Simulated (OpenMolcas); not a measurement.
# A workflow on GaNH3 (SMILES [NH2][GaH]), part 4 of 4

OpenMolcas 26.06. Earlier steps stand in the parts before.

## (6) The energy along one coordinate at MC-PDFT[tPBE](3,3)/ANO-RCC-VDZP (DKH2) (run 5)

step5.input reads:

```
>>> COPY $CurrDir/step2.RasOrb $Project.RasOrb
>>> ForEach K in (1, 2, 3, 4, 5, 6, 7, 8, 9)

&GATEWAY
 Coord = $CurrDir/point$K.xyz
 Basis = ANO-RCC-VDZP
 Group = NoSym

&SEWARD

&RASSCF
 FileOrb = $Project.RasOrb
 Spin = 2
 Nactel = 3 0 0
 Inactive = 19
 Ras2 = 3
 OrbListing = Nothing
 OrbAppear = Compact

&MCPDFT
 KSDFT = T:PBE
>>> EndDo
```

On the command line:

```sh
$ export MOLCAS_MEM=1860
$ pymolcas step5.input > step5.log
```

Output:

```text
--- Start Module: gateway ---

                                              &GATEWAY

                       available to each process: 1.9 GB of memory, 1 thread

++    Symmetry information:
      ---------------------

                    Character Table for C1

                             E
                    a        1  x, y, xy, Rz, z, xz, Ry, yz, Rx, I
--

++    Basis set information:
      ----------------------

      Basis set label: N.ANO-RCC...3S2P1D.

      Electronic valence basis set:
      ------------------
      Associated Effective Charge   7.000000 au
      Associated Actual Charge      7.000000 au
      Nuclear Model: Point charge

      Shell  nPrim  nBasis  Cartesian Spherical Contaminant
         s      14       3        X
         p       9       2        X
         d       4       1                 X

      Basis set label: GA.ANO-RCC...5S4P2D.

      Electronic valence basis set:
      ------------------
      Associated Effective Charge  31.000000 au
      Associated Actual Charge     31.000000 au
      Nuclear Model: Point charge

      Shell  nPrim  nBasis  Cartesian Spherical Contaminant
         s      20       5        X
         p      17       4        X
         d      11       2                 X

      Basis set label: H.ANO-RCC...2S1P.

      Electronic valence basis set:
      ------------------
      Associated Effective Charge   1.000000 au
      Associated Actual Charge      1.000000 au
      Nuclear Model: Point charge

      Shell  nPrim  nBasis  Cartesian Spherical Contaminant
         s       8       2        X
         p       4       1        X
--

++    Molecular structure info:
      -------------------------

                    ************************************************
                    **** Cartesian Coordinates / bohr, angstrom ****
                    ************************************************

     Center  Label                x              y              z                     x              y              z
        1      N1              -0.458400      -1.044522      -0.037526             -0.242575      -0.552737      -0.019858
        2      GA2              1.483104       1.727518       0.628224              0.784825       0.914163       0.332442
        3      H3              -1.847160      -1.077214      -1.341059             -0.977475      -0.570037      -0.709658
        4      H4              -0.275664      -2.717496       0.845543             -0.145875      -1.438037       0.447442
        5      H5               0.960359       3.964456      -0.812771              0.508200       2.097900      -0.430100

                    ***************************************
                    *    InterNuclear Distances / bohr    *
                    ***************************************

               1 N1            2 GA2           3 H3            4 H4            5 H5
    1 N1       0.000000
    2 GA2      3.449183        0.000000
    3 H3       1.904973        4.778625        0.000000
    4 H4       1.900539        4.785252        3.152991        0.000000
    5 H5       5.263435        2.711757        5.794798        6.994730        0.000000

                    *******************************************
                    *    InterNuclear Distances / angstrom    *
                    *******************************************

               1 N1            2 GA2           3 H3            4 H4            5 H5
    1 N1       0.000000
    2 GA2      1.825229        0.000000
    3 H3       1.008068        2.528739        0.000000
    4 H4       1.005722        2.532246        1.668491        0.000000
    5 H5       2.785290        1.435000        3.066475        3.701452        0.000000

                    **************************************
                    *    Valence Bond Angles / degree    *
                    **************************************
                          Atom centers                 Phi
                      3 H3       1 N1       4 H4       111.90
--

            Nuclear Potential Energy             96.63098752 au

--- Stop Module: gateway /rc=_RC_ALL_IS_WELL_ ---

--- Start Module: seward ---

                                              &SEWARD

                       available to each process: 1.9 GB of memory, 1 thread

               SEWARD will generate:
                  Multipole Moment integrals up to order  2
                  Kinetic Energy integrals
                  Nuclear Attraction integrals (point charge)
                  One-Electron Hamiltonian integrals
                  Velocity integrals
                  Relativistic Douglas-Kroll-Hess integrals:
                    - Parametrization         : EXP
                    - DKH order of Hamiltonian: 2
                    - DKH order of Properties : 0
                         - multipole moment operators
                         - electric potential operators
                         - contact operators
                  Orbital angular momentum around (  1.1010   1.2171   0.4823 )
                  Velocity quadrupole around (  1.1010   1.2171   0.4823 )
                  Atomic mean-field integrals
                  Two-Electron Repulsion integrals

                   Integrals are discarded if absolute value <: 1.00E-14
                   Integral cutoff threshold is set to       <: 1.00E-16

            Nuclear Potential Energy             96.63098752 au

      Basis set specifications :
      Symmetry species         a
      Basis functions           56

--- Stop Module: seward /rc=_RC_ALL_IS_WELL_ ---
--- Module seward spent 8 seconds ---

--- Start Module: rasscf ---

[... 98 lines left out ...]
      Convergence after 11 iterations
[... 12 lines left out ...]
      conf/sym  111     Coeff  Weight
[... 14 lines left out ...]
      RASSCF energy for state  1                  -1998.37490291
[... 42 lines left out ...]
      Dipole Moment (debye):
[... 129 lines left out ...]
      Wave function energy weight                0.00
[... 233 lines left out ...]
      Nuclear repulsion energy =   95.42079411
[... 89 lines left out ...]
      printout of CI-coefficients larger than  0.05 for root  1
[... 10 lines left out ...]
      *                                                    Final results                                                     *
[... 19 lines left out ...]
::    RASSCF root number  1 Total energy:  -1998.38267856
[... 103 lines left out ...]
      Spin density orbitals for root   1 are written to the SPDORB.1 file
[... 117 lines left out ...]
      Total MCPDFT energy for state   1                                 -2000.02614830
[... 250 lines left out ...]
      Convergence after  9 iterations
[... 12 lines left out ...]
      conf/sym  111     Coeff  Weight
[... 16 lines left out ...]
      RASSCF energy for state  1                  -1998.37869204
[... 42 lines left out ...]
      Dipole Moment (debye):
[... 130 lines left out ...]
      Wave function energy weight                0.00
[... 233 lines left out ...]
      Nuclear repulsion energy =   93.20387488
[... 89 lines left out ...]
      printout of CI-coefficients larger than  0.05 for root  1
[... 13 lines left out ...]
      *                                                    Final results                                                     *
[... 19 lines left out ...]
::    RASSCF root number  1 Total energy:  -1998.36409134
[... 104 lines left out ...]
      Spin density orbitals for root   1 are written to the SPDORB.1 file
[... 117 lines left out ...]
      Total MCPDFT energy for state   1                                 -2000.00703705
[... 250 lines left out ...]
      Convergence after 10 iterations
[... 12 lines left out ...]
      conf/sym  111     Coeff  Weight
[... 17 lines left out ...]
      RASSCF energy for state  1                  -1998.34419209
[... 42 lines left out ...]
      Dipole Moment (debye):
[... 131 lines left out ...]
      Wave function energy weight                0.00
[... 234 lines left out ...]
      Nuclear repulsion energy =   90.80208079
[... 89 lines left out ...]
      printout of CI-coefficients larger than  0.05 for root  1
[... 11 lines left out ...]
      *                                                    Final results                                                     *
[... 19 lines left out ...]
::    RASSCF root number  1 Total energy:  -1998.33268380
[... 104 lines left out ...]
      Spin density orbitals for root   1 are written to the SPDORB.1 file
[... 117 lines left out ...]
      Total MCPDFT energy for state   1                                 -1999.97561838
[... 250 lines left out ...]
      Convergence after 13 iterations
[... 12 lines left out ...]
      conf/sym  111     Coeff  Weight
[... 14 lines left out ...]
      RASSCF energy for state  1                  -1998.33298203
[... 42 lines left out ...]
      Dipole Moment (debye):
[... 132 lines left out ...]
      Wave function energy weight                0.00
[... 233 lines left out ...]
      Nuclear repulsion energy =   88.79166157
[... 89 lines left out ...]
      printout of CI-coefficients larger than  0.05 for root  1
[... 9 lines left out ...]
      *                                                    Final results                                                     *
[... 19 lines left out ...]
::    RASSCF root number  1 Total energy:  -1998.33409780
[... 106 lines left out ...]
      Spin density orbitals for root   1 are written to the SPDORB.1 file
[... 117 lines left out ...]
      Total MCPDFT energy for state   1                                 -1999.97461913
[... 253 lines left out ...]
      Convergence after  7 iterations
[... 12 lines left out ...]
      conf/sym  111     Coeff  Weight
[... 14 lines left out ...]
      RASSCF energy for state  1                  -1998.33434403
[... 42 lines left out ...]
      Dipole Moment (debye):
[... 44 lines left out ...]
      Natural Bond Order analysis for root number:  1

++    Natural Bond Order analysis
      ---------------------------
      Based on LoProp computed density
      -------------------------------------------------------------------------------------
      Atom A       Atom B       Bond Order
        N1           GA2            0.783
      -------------------------------------------------------------------------------------
      NBO located      1.567 electrons involved in    1 bonds.
      NBO located      0.997 non-bonded electrons on atom N1
      NBO located      0.990 non-bonded electrons on atom GA2
      NBO located      0.997 non-bonded electrons on atom GA2
      NBO located      0.997 non-bonded electrons on atom GA2
      NBO located      0.999 non-bonded electrons on atom GA2
      NBO located      0.999 non-bonded electrons on atom GA2
      NBO located      0.999 non-bonded electrons on atom GA2
      NBO located      1.000 non-bonded electrons on atom GA2
      NBO located      1.000 non-bonded electrons on atom GA2
      NBO located      1.000 non-bonded electrons on atom GA2
      NBO located      1.000 non-bonded electrons on atom GA2
      NBO located      1.000 non-bonded electrons on atom GA2
      NBO located      1.000 non-bonded electrons on atom GA2
      NBO located      1.000 non-bonded electrons on atom GA2
      NBO located      1.000 non-bonded electrons on atom GA2
      The remaining    4.820 electrons are to be considered as diffuse
--

--

      Average orbitals are written to the RASORB file
      Natural orbitals for root   1 are written to the RASORB.1 file
      Spin density orbitals for root   1 are written to the SPDORB.1 file

--- Stop Module: rasscf /rc=_RC_ALL_IS_WELL_ ---
--- Module rasscf spent 2 seconds ---

--- Start Module: mcpdft ---

                                              &MCPDFT

                       available to each process: 1.9 GB of memory, 1 thread

 ###############################################################################
 ###    WARNING: Deprecation warning: KSDF should be replaced                ###
 ###    with FUNC keyword                                                    ###
 ###############################################################################

++    Wave function specifications:
      -----------------------------

      Number of closed shell electrons          38
      Number of electrons in active shells       3
      Max number of holes in RAS1 space          0
      Max nr of electrons in RAS3 space          0
      Number of inactive orbitals               19
      Number of active orbitals                  3
      Number of secondary orbitals              34
      Spin quantum number                      0.5
      State symmetry                             1
      Number of CSFs                             8
      Number of RASSCF root(s) available         1
--

++    Orbital specifications:
      -----------------------

      Symmetry species                           1
                                                 a
      Frozen orbitals                            0
      Inactive orbitals                         19
      Active orbitals                            3
      RAS1 orbitals                              0
      RAS2 orbitals                              3
      RAS3 orbitals                              0
      Secondary orbitals                        34
      Deleted orbitals                           0
      Number of basis functions                 56
--

++    MCPDFT specifications:
      ----------------------

      Cholesky decomposition                     Off
      Type of calculation                        MC-PDFT
      On-Top Functional                          T:PBE
      Exchange scaling factor                    1.00
      Correlation scaling factor                 1.00
      Wave function energy weight                0.00
--

      Numerical integration parameters
      --------------------------------
      Radial quadrature type:                         MHL
      Size of radial grid:                            75
      Lebedev angular grid:                           29
      Angular grid pruned with the crowding factor:  3.00E+00
                                 and fading factor:  6.00E+00
      Screening threshold for integral computation:   1.00E-11
      Radial quadrature accuracy:                     1.00E-25
      Maximum batch size:                             128
      AO values are stored on disk

++    DFT functional specifications:
      ------------------------------
      Using Libxc version: 6.2.2
      Please cite the following reference:
      S. Lehtola, C. Steigemann, M. J.T. Oliveira, and M. A.L. Marques.,  SoftwareX 7, 1–5 (2018) doi:10.1016/j.softx.2017.11.002

      * Perdew, Burke & Ernzerhof
        - J. P. Perdew, K. Burke, and M. Ernzerhof.,  Phys. Rev. Lett. 77, 3865 (1996) doi:10.1103/PhysRevLett.77.3865
        - J. P. Perdew, K. Burke, and M. Ernzerhof.,  Phys. Rev. Lett. 78, 1396 (1997) doi:10.1103/PhysRevLett.78.1396
      * Perdew, Burke & Ernzerhof
        - J. P. Perdew, K. Burke, and M. Ernzerhof.,  Phys. Rev. Lett. 77, 3865 (1996) doi:10.1103/PhysRevLett.77.3865
        - J. P. Perdew, K. Burke, and M. Ernzerhof.,  Phys. Rev. Lett. 78, 1396 (1997) doi:10.1103/PhysRevLett.78.1396
--
   File JOBOLD not found -- use JOBIPH.
      The MO-coefficients are taken from the file:
      JOBIPH
 Reference MC-SCF energies taken from JOBIPH

++    MC-PDFT RESULTS, STATE 0001
      ---------------------------

      MCSCF reference energy                                            -1998.33434403

      Integrated total density:                                                 41.000
      Integrated alpha density before functional transformation:                21.000
      Integrated  beta density before functional transformation:                20.000
      Integrated alpha density  after functional transformation:                21.432
      Integrated  beta density  after functional transformation:                19.568
      Integrated alpha tau     before functional transformation:                 0.000
      Integrated  beta tau     before functional transformation:                 0.000
      Integrated alpha tau      after functional transformation:                 0.000
      Integrated  beta tau      after functional transformation:                 0.000
      NOTE:
      Densities after transformation are intermediate quantities
      and should not be interpreted as real spin densities

      Exchange energy scaling factor                                          1.000000
      Correlation energy scaling factor                                       1.000000

      Integrated alpha exchange energy                                      -41.379613
      Integrated beta  exchange energy                                      -40.764200
      Integrated  correlation   energy                                       -1.768283

      Nuclear Repulsion energy                                             87.78910682
      CASSCF contribution energy                                        -1916.06285745
      On-top energy                                                       -83.91209659

      Total MCPDFT energy for state   1                                 -1999.97495404
--

::    MCPDFT root number  1 Total energy:  -1999.97495404

--- Stop Module: mcpdft /rc=_RC_ALL_IS_WELL_ ---
--- Module mcpdft spent 1 second ---

>>> END FOREACH

.##################.
.# Happy landing! #.
.##################.

    Timing: Wall=100.15 User=85.14 System=13.45
```

Wall time 1.7 min (1 thread of AMD EPYC 7R43 (Zen 3), shared host); peak memory 0.41 GiB.

The scan, from its lowest point:

```
H5–Ga2 (Å)  energy (kJ/mol)
     1.435             16.0
     1.594              0.0
     1.754             12.1
     1.993             50.2
     2.311             99.9
     2.710            132.7
     3.188            136.9
     3.826            135.3
     4.782            134.4
```

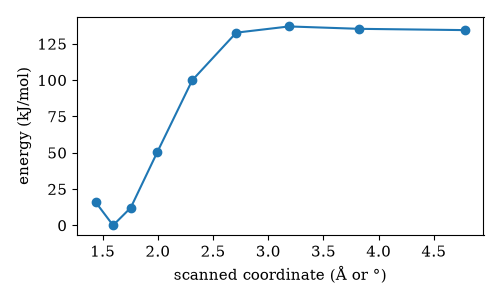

Energy along the scan.

## (7) Outcome

The summary covers parts 1 to 4.

```
                                                         quantity           value
                             run 1, ROHF/ANO-RCC-MB: total energy  -1998.25645 Eh
                            run 1, ROHF/ANO-RCC-MB: dipole moment          1.15 D
                    run 2, CASSCF(3,3)/ANO-RCC-VDZP: total energy  -1998.38268 Eh
  run 2, CASSCF(3,3)/ANO-RCC-VDZP: dipole moment (CASSCF density)          0.47 D
       run 3, CASPT2(3,3)/ANO-RCC-VDZP: lowest energy of the scan  -1998.81923 Eh
    run 4, SC-NEVPT2(3,3)/ANO-RCC-VDZP: lowest energy of the scan  -1998.81547 Eh
run 5, MC-PDFT[tPBE](3,3)/ANO-RCC-VDZP: lowest energy of the scan  -2000.02615 Eh
```

In words: Mulliken charges (run 2, CASSCF(3,3)/ANO-RCC-VDZP) run from -0.55 on N1 to +0.74 on Ga2.
